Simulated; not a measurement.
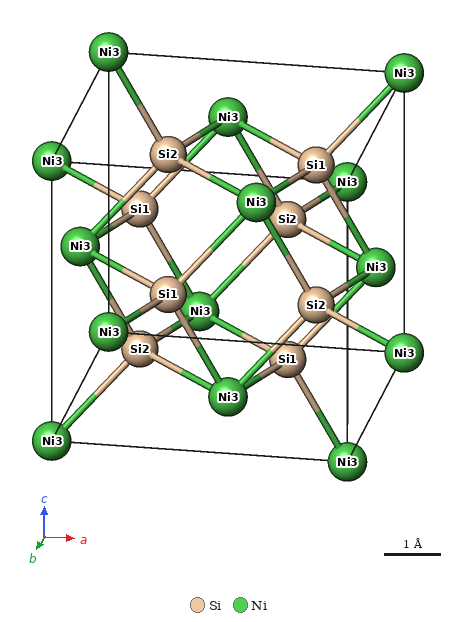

The structure (ball-and-stick view of the cell 4 times as large as that of the calculation, set on its symmetry axes, seen at an oblique angle; atoms are numbered from 1 in the order of the input). An atom can appear more than once, as a periodic image.

# Single-point calculation, with input and output: NiSi2

System: NiSi2 (3 atoms in the cell).
Method: DFT, PBE, plane waves, PAW, spin-polarised.

The structure derives from an entry of the Crystallography Open Database. Some settings of this run were made unusual or wrong on purpose. Figures and captions count atoms from 1; the log counts them from 0 in places.

**The input**
```yaml
crystal:
  lattice:
    - [0.0, 2.7216542978, 2.7216542978]
    - [2.7216542978, 0.0, 2.7216542978]
    - [2.7216542978, 2.7216542978, 0.0]
  atoms:
    - { symbol: Si, position: [0.25, 0.25, 0.25] }
    - { symbol: Si, position: [0.75, 0.75, 0.75] }
    - { symbol: Ni, position: [0.0, 0.0, 0.0], spin: 0.8 }
basis:
  ecutwfc: 420
  ecutrho_ratio: 4
kpoints:
  mp_grid: { grid: [1, 1, 1] }
hamiltonian:
  xc: pbe
scf:
  occupations: { method: gaussian, width: 0.05 }
  max_iter: 100
output:
  forces: true
  stress: true
magnetization:
  spin_polarized: true
```

Command:
```bash
dft run input.yaml --threads 4 --pin off --max-ram 7168MiB --backend cpu --events-out ev --progress --plain --runs-dir out
```

**Output**
```
Engine: dft, aarch64-unknown-linux-gnu
Pseudopotentials: kind: paw
Pseudopotential: Si, paw, valence charge 4, recommended cutoff 420 eV (normal), Si.paw
Pseudopotential: Ni, paw, valence charge 18, recommended cutoff 420 eV (normal), Ni.paw
Functional definition: PBE
  parameter kappa = 0.804
  parameter beta = 0.06672455060314922
  exchange = pbe_x(kappa = kappa, mu = beta*pi^2/3)
  correlation = pbe_c(beta = beta)
Crystal: 3 atoms, lattice volume = 40.321 Å³
Basis set: ecut = 420 eV, 749 PW (Γ), exchange–correlation on 54×54×54 points (8 copies of the dense FFT grid, shifted against one another)
Bands: 18, of which v1, the nominal top of the filled ones, is band 13 counted from 1 (12 counted from 0)
Symmetry: 48 space group operations
Space group: Fm-3m (ITA 225), of the structure as read, at distance tolerance 3.4e-5 Å
Magnetic group: BNS 225.116 (UNI 1618), of the structure as read, at distance tolerance 3.4e-5 Å
k-points: 1
Non-local potential: Si, projectors of the file, l = 0: 2, l = 1: 2, l = 2: 2
Non-local potential: Ni, projectors of the file, l = 0: 3, l = 1: 2, l = 2: 3, l = 3: 1
PAW form: soft (Blöchl's): semilocal exchange-correlation on the pseudo side does not see the compensation charge
PAW one-centre angular grid: Si, 110 points (default); XC on 64 Gauss nodes
PAW one-centre angular grid: Ni, 590 points (default); XC on 64 Gauss nodes
Initial density: superposition of atomic densities (chi_scale 0.1, normalization cell)
Starting moments: Σ|m| = 0.8 μB on 1 of 3 sites
Initial wavefunctions: pseudopotential atomic-orbital guess
Functional: x = pbe(κ = 0.804, μ = 0.2195149727645171), c = pbe(β = 0.06672455060314922)
SCF iter   1: F=—  HF=-7088.301833 eV  |F-HF|=—  |Δ(HF+E_count)|=         —  Δρ=9.46e-2 (↑6.22e-2 ↓9.46e-2)  dr2=4.02e0  dr2_m=1.04e0  M=3.934 μB ∫|m|=3.934 μB  β_m=0.30  ethr=3.10e-3  ⟨swp⟩=4.0  Hψ=164  notcnv=0
Mixer restart at iter 1: flushing history
preconditioner: auto → none  [insulator: Δε(μ)=0.085 eV  Ē_g=5.719 eV  σ=0.050 eV  W_gap=0.53  n_scr=14 (ndim 8)  ℏωp=24.8 eV  f_vac=0.000  D(μ)=61.33/eV (n_scr^D=3118)  ε∞_Penn≈19.8]
SCF iter   2: F=—  HF=-7086.628943 eV  |F-HF|=—  |Δ(HF+E_count)|=    1.67e0  Δρ=7.39e-2 (↑7.39e-2 ↓5.65e-2)  dr2=3.90e0  dr2_m=3.93e-1  M=4.000 μB ∫|m|=4.000 μB  β_m=0.27  ethr=3.10e-3  ⟨swp⟩=2.0  Hψ=85  notcnv=0
SCF iter   3: F=—  HF=-7087.861096 eV  |F-HF|=—  |Δ(HF+E_count)|=    1.23e0  Δρ=3.91e-2 (↑3.91e-2 ↓3.58e-2)  dr2=3.41e-1  dr2_m=4.44e-1  M=4.000 μB ∫|m|=4.000 μB  β_m=0.14  ethr=3.10e-3  ⟨swp⟩=2.5  Hψ=78  notcnv=0  defer=1
SCF iter   4: F=—  HF=-7088.400646 eV  |F-HF|=—  |Δ(HF+E_count)|=   5.40e-1  Δρ=4.07e-2 (↑4.07e-2 ↓2.63e-2)  dr2=2.35e-1  dr2_m=3.74e-1  M=4.000 μB ∫|m|=4.000 μB  β_m=0.73  ethr=1.31e-3  ⟨swp⟩=2.0  Hψ=57  notcnv=0  defer=1
SCF iter   5: F=—  HF=-7089.259414 eV  |F-HF|=—  |Δ(HF+E_count)|=         —  Δρ=3.89e-2 (↑3.89e-2 ↓3.25e-2)  dr2=1.16e0  dr2_m=3.97e-2  M=4.000 μB ∫|m|=4.000 μB  β_m=0.73  ethr=9.04e-4  ⟨swp⟩=2.5  Hψ=71  notcnv=0  defer=1
Mixer restart at iter 5: flushing history
SCF iter   6: F=—  HF=-7091.496667 eV  |F-HF|=—  |Δ(HF+E_count)|=    2.24e0  Δρ=1.03e-1 (↑1.03e-1 ↓9.84e-2)  dr2=1.08e1  dr2_m=7.45e-3  M=4.000 μB ∫|m|=4.001 μB  β_m=0.39  ethr=9.04e-4  ⟨swp⟩=3.5  Hψ=92  notcnv=0  defer=1  recentre
SCF iter   7: F=—  HF=-7089.534723 eV  |F-HF|=—  |Δ(HF+E_count)|=    1.96e0  Δρ=3.88e-2 (↑3.88e-2 ↓1.21e-2)  dr2=5.61e-1  dr2_m=8.28e-2  M=4.000 μB ∫|m|=4.000 μB  β_m=0.21  ethr=9.04e-4  ⟨swp⟩=4.5  Hψ=114  notcnv=0  defer=1
SCF iter   8: F=—  HF=-7089.654623 eV  |F-HF|=—  |Δ(HF+E_count)|=   1.20e-1  Δρ=3.04e-2 (↑3.04e-2 ↓3.05e-3)  dr2=1.98e-1  dr2_m=8.95e-2  M=4.000 μB ∫|m|=4.001 μB  β_m=0.07  ethr=9.04e-4  ⟨swp⟩=2.0  Hψ=63  notcnv=0  defer=1
SCF iter   9: F=—  HF=-7089.590349 eV  |F-HF|=—  |Δ(HF+E_count)|=   6.43e-2  Δρ=1.72e-2 (↑1.72e-2 ↓5.75e-3)  dr2=6.12e-2  dr2_m=3.11e-2  M=4.000 μB ∫|m|=4.000 μB  β_m=0.56  ethr=7.61e-4  ⟨swp⟩=1.5  Hψ=50  notcnv=0  defer=1
SCF iter  10: F=—  HF=-7089.751604 eV  |F-HF|=—  |Δ(HF+E_count)|=   1.61e-1  Δρ=3.43e-2 (↑3.43e-2 ↓1.11e-2)  dr2=4.36e-1  dr2_m=6.58e-2  M=4.000 μB ∫|m|=4.000 μB  β_m=0.36  ethr=2.35e-4  ⟨swp⟩=2.5  Hψ=62  notcnv=0  defer=1  recentre
SCF iter  11: F=—  HF=-7090.047410 eV  |F-HF|=—  |Δ(HF+E_count)|=   2.96e-1  Δρ=6.71e-3 (↑6.71e-3 ↓6.41e-3)  dr2=2.14e-2  dr2_m=6.21e-3  M=4.000 μB ∫|m|=4.001 μB  β_m=0.51  ethr=2.35e-4  ⟨swp⟩=2.5  Hψ=92  notcnv=0  defer=1
SCF iter  12: F=—  HF=-7090.050288 eV  |F-HF|=—  |Δ(HF+E_count)|=   2.88e-3  Δρ=1.75e-2 (↑1.75e-2 ↓4.86e-3)  dr2=4.11e-2  dr2_m=4.30e-2  M=4.000 μB ∫|m|=4.000 μB  β_m=0.76  ethr=8.23e-5  ⟨swp⟩=2.0  Hψ=63  notcnv=0  defer=1  recentre
SCF iter  13: F=—  HF=-7090.080328 eV  |F-HF|=—  |Δ(HF+E_count)|=   3.00e-2  Δρ=1.31e-2 (↑1.31e-2 ↓2.74e-3)  dr2=2.53e-2  dr2_m=2.18e-2  M=4.000 μB ∫|m|=4.000 μB  β_m=0.88  ethr=8.23e-5  ⟨swp⟩=2.0  Hψ=53  notcnv=0  defer=1
SCF iter  14: F=—  HF=-7090.108701 eV  |F-HF|=—  |Δ(HF+E_count)|=   2.84e-2  Δρ=8.63e-4 (↑7.43e-4 ↓8.63e-4)  dr2=5.81e-4  dr2_m=1.77e-5  M=4.000 μB ∫|m|=4.001 μB  β_m=0.89  ethr=8.23e-5  ⟨swp⟩=2.5  Hψ=63  notcnv=0  defer=1
SCF iter  15: F=—  HF=-7090.108756 eV  |F-HF|=—  |Δ(HF+E_count)|=   5.49e-5  Δρ=1.70e-4 (↑5.19e-5 ↓1.70e-4)  dr2=1.30e-5  dr2_m=1.75e-6  M=4.000 μB ∫|m|=4.001 μB  β_m=0.87  ethr=2.23e-6  ⟨swp⟩=2.5  Hψ=60  notcnv=0  defer=1
SCF iter  16: F=—  HF=-7090.108756 eV  |F-HF|=—  |Δ(HF+E_count)|=   1.45e-7  Δρ=1.91e-5 (↑5.63e-6 ↓1.91e-5)  dr2=1.27e-7  dr2_m=3.06e-8  M=4.000 μB ∫|m|=4.001 μB  β_m=0.93  ethr=4.99e-8  ⟨swp⟩=2.0  Hψ=44  notcnv=0  defer=1
SCF iter  17: F=—  HF=-7093.901610 eV  |F-HF|=—  |Δ(HF+E_count)|=         —  Δρ=1.90e-1 (↑1.78e-1 ↓1.90e-1)  dr2=1.84e-1  dr2_m=1.25e1  M=-1.351 μB ∫|m|=2.308 μB  β_m=1.00  ethr=4.90e-10  ⟨swp⟩=3.0  Hψ=64  notcnv=0  defer=1
Mixer restart at iter 17: flushing history
SCF iter  18: F=—  HF=-7090.239766 eV  |F-HF|=—  |Δ(HF+E_count)|=    3.66e0  Δρ=1.24e-1 (↑1.24e-1 ↓1.75e-2)  dr2=4.24e0  dr2_m=1.65e0  M=-2.000 μB ∫|m|=3.053 μB  β_m=0.93  ethr=1.92e-4  ⟨swp⟩=4.0  Hψ=103  notcnv=0  defer=1
SCF iter  19: F=—  HF=-7102.170334 eV  |F-HF|=—  |Δ(HF+E_count)|=    1.19e1  Δρ=3.08e-1 (↑3.08e-1 ↓1.44e-1)  dr2=5.80e1  dr2_m=2.71e0  M=-2.000 μB ∫|m|=3.661 μB  β_m=0.47  ethr=1.92e-4  ⟨swp⟩=4.0  Hψ=151  notcnv=0  recentre
SCF iter  20: F=—  HF=-7090.036114 eV  |F-HF|=—  |Δ(HF+E_count)|=    1.21e1  Δρ=7.69e-2 (↑7.69e-2 ↓9.01e-3)  dr2=1.55e0  dr2_m=6.41e-1  M=-2.000 μB ∫|m|=3.094 μB  β_m=0.41  ethr=1.92e-4  ⟨swp⟩=4.0  Hψ=141  notcnv=0
SCF iter  21: F=—  HF=-7089.804241 eV  |F-HF|=—  |Δ(HF+E_count)|=   2.32e-1  Δρ=1.57e-2 (↑9.71e-3 ↓1.57e-2)  dr2=1.56e-2  dr2_m=5.64e-2  M=-2.000 μB ∫|m|=3.092 μB  β_m=0.82  ethr=1.92e-4  ⟨swp⟩=3.0  Hψ=94  notcnv=0
SCF iter  22: F=—  HF=-7089.827278 eV  |F-HF|=—  |Δ(HF+E_count)|=   2.30e-2  Δρ=1.57e-2 (↑1.12e-2 ↓1.57e-2)  dr2=1.39e-1  dr2_m=1.52e-2  M=-2.000 μB ∫|m|=3.103 μB  β_m=0.61  ethr=5.99e-5  ⟨swp⟩=2.5  Hψ=89  notcnv=0
SCF iter  23: F=—  HF=-7089.804805 eV  |F-HF|=—  |Δ(HF+E_count)|=   2.25e-2  Δρ=5.67e-3 (↑3.73e-3 ↓5.67e-3)  dr2=1.57e-2  dr2_m=2.55e-3  M=-2.000 μB ∫|m|=3.110 μB  β_m=0.81  ethr=5.99e-5  ⟨swp⟩=2.5  Hψ=71  notcnv=0
SCF iter  24: F=—  HF=-7089.802802 eV  |F-HF|=—  |Δ(HF+E_count)|=         —  Δρ=9.92e-4 (↑6.22e-4 ↓9.92e-4)  dr2=4.70e-4  dr2_m=7.19e-5  M=-2.000 μB ∫|m|=3.113 μB  ethr=5.99e-5  ⟨swp⟩=2.0  Hψ=60  notcnv=0
Mixer restart at iter 24: flushing history
SCF iter  25: F=—  HF=-7090.108756 eV  |F-HF|=—  |Δ(HF+E_count)|=         —  Δρ=4.86e-6 (↑6.15e-7 ↓4.86e-6)  dr2=6.81e-9  dr2_m=2.37e-9  M=4.000 μB ∫|m|=4.001 μB  β_m=0.81  ethr=4.90e-10  ⟨swp⟩=4.0  Hψ=151  notcnv=0
SCF iter  26: F=—  HF=-7090.108756 eV  |F-HF|=—  |Δ(HF+E_count)|=   1.47e-8  Δρ=1.23e-5 (↑6.86e-6 ↓1.23e-5)  dr2=1.01e-7  dr2_m=2.97e-9  M=4.000 μB ∫|m|=4.001 μB  β_m=0.81  ethr=2.62e-11  ⟨swp⟩=2.0  Hψ=79  notcnv=0
SCF iter  27: F=—  HF=-7090.108756 eV  |F-HF|=—  |Δ(HF+E_count)|=   1.61e-8  Δρ=3.87e-7 (↑2.65e-7 ↓3.87e-7)  dr2=7.79e-11  dr2_m=3.44e-12  M=4.000 μB ∫|m|=4.001 μB  β_m=0.78  ethr=2.62e-11  ⟨swp⟩=3.0  Hψ=67  notcnv=0
SCF iter  28: F=-7090.108756 eV  HF=-7090.108756 eV  |F-HF|=1.09e-11  |Δ(HF+E_count)|=  3.37e-11  Δρ=1.63e-7 (↑4.77e-8 ↓1.63e-7)  dr2=1.03e-11  dr2_m=1.67e-12  M=4.000 μB ∫|m|=4.001 μB  ethr=1.00e-12  ⟨swp⟩=1.0  Hψ=100  notcnv=0
SCF 1 converged in 28 iterations: F = -7090.108756 eV  dr2 = 1.03e-11
  greatest PAW one-centre occupation: 1.003 electrons in one spin orbital (limit 2), on the Ni atom at site 2 (counted from 0), in its partial waves of l = 1
SCF converged after 28 iterations
Magnetization: 4.0000 μB (15.0000 up, 11.0000 down)
Absolute magnetization: 4.0006 μB (∫|ρ↑−ρ↓|, with the PAW one-centre terms)
Spin contamination: 0.0023 ħ² per cell (⟨S²⟩ above its minimum at these occupations)
Per-site moments (μB) at R_I (Å): [(0.5350781805237859, 0.9722714769132329), (0.5350781805237856, 0.9722714769132328), (1.3291497078217402, 0.9722714769132328)]
Free energy (F): -7090.108756 eV
Harris-Foulkes:  -7090.108756 eV  (|F-HF|=1.09e-11)
Internal energy: -7090.070190 eV  (E = F + TS)
E sigma→0 (E₀):  -7090.089473 eV
Entropy (-TS):   -0.038566 eV (-12.855 meV/atom)
Fermi energy:    14.714983 eV
--- Per-component energies (eV) ---
  E_band       = -327.404268
  E_kinetic    = 396.730335
  E_local      = -4963.981371  (includes V_loc(G=0)·N_el)
  E_nonlocal   = 711.618845
  E_hartree    = 2141.972689
  E_xc         = -202.982061
  E_vxc        = -212.150599  (∫ρ·V_xc dr)
  E_paw        = -2662.906340  (= ΣΔE_a)
  E_vpaw       = -543.567185  (= ΣTr[D̂ρ^β])
  E_aug_tail   = 0.000619  (compensation charges beyond the density's cutoff)
  E_ewald      = -2510.522904
  E_smearing   = -0.038566  (= −TS)
  E_closure    = 0.000000  (closes the sum)
  Σ components = -7090.108756   (vs F -7090.108756, Δ=0.00e0)
--- Forces (eV/Å), atoms counted from 1 ---
  atom   1  Si    -0.00000000    -0.00000000     0.00000000
  atom   2  Si    -0.00000000    -0.00000000    -0.00000000
  atom   3  Ni    -0.00000000     0.00000000     0.00000000
  max |Σ_I F_I| component: 1.29e-25 eV/Å
--- Stress (GPa, compression-positive) ---
      119.174499       0.000000      -0.000000
       -0.000000     119.174499       0.000000
        0.000000       0.000000     119.174499
  P = ⅓ Tr σ = 119.1745 GPa (1191.745 kbar)
```

**What the run reported**

| quantity | value |
| --- | --- |
| outcome | converged |
| space group (tolerance 0.01 Å) | Fm-3m (225) |
| electrons treated | 26 |
| free energy | −7090.1088 eV |
| Fermi energy | 14.715 eV |
| net moment of the cell | 4.00 μB |
| integrated absolute moment | 4.00 μB |
| pressure | 119.17 GPa |
| largest force (length of the vector) | under 0.001 eV/Å |
| hardware | 4 threads of Arm Neoverse V2, 24 GiB of memory available, shared host |
| wall time | 0.63 s (CPU time 1.6 s) |
| peak memory | 0.27 GiB |

**Diagnosis**

This input holds a deliberate fault: one k-point for a small cell (`kpoints.mp_grid.grid`). One point cannot sample the zone of a small cell. The run converged all the same; its numbers are those of the faulty input and shouldn't be used. Warnings of the run: the state was not tested for a lower one.
